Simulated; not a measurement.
# Bands of TiS₂ along high-symmetry lines, by element

A single layer of TiS₂ with a hexagonal cell, 2.8 Å from its lowest to its highest nuclei, with a = 3.412 Å in the plane. A PBE calculation by the program (a plane-wave cutoff of 420 eV and 18 × 18 × 1 k-points). The size of the dots shows how much of each state lies on each element, as shares of the weight projected on atoms.

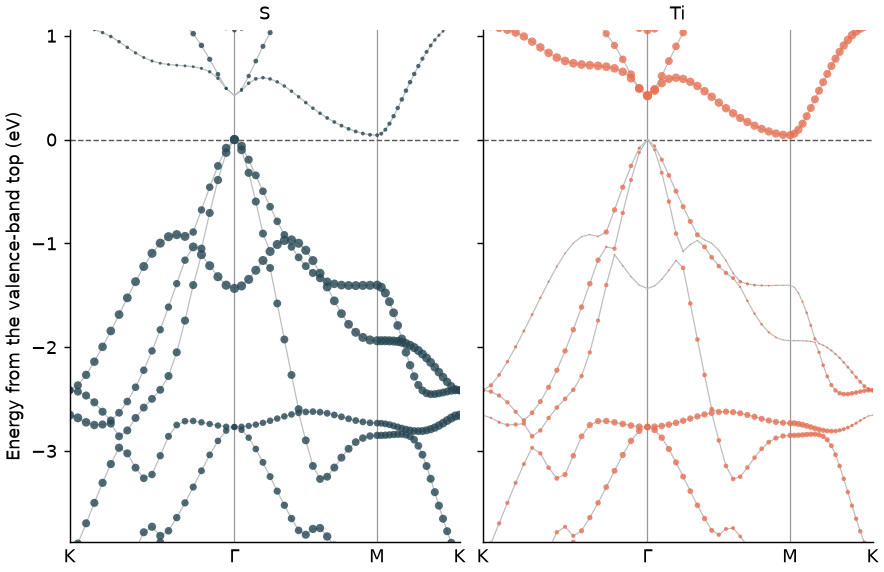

At the valence-band top, at Γ, nearly all of the weight lies on S. At the conduction-band bottom, at M, 83 % of the weight lies on Ti and 17 % on S. On the lines shown, the highest filled state is at Γ, the lowest empty one at M. That makes an indirect gap of 0.04 eV. Vertical transitions start at 0.42 eV, at Γ.

Cost of the run (SCF, bands and DOS, PBE, TiS2, 3 atoms, k-mesh 18×18×1, cutoff 420 eV): 5.5 s of wall time on 4 threads of Arm Neoverse V2, shared host.
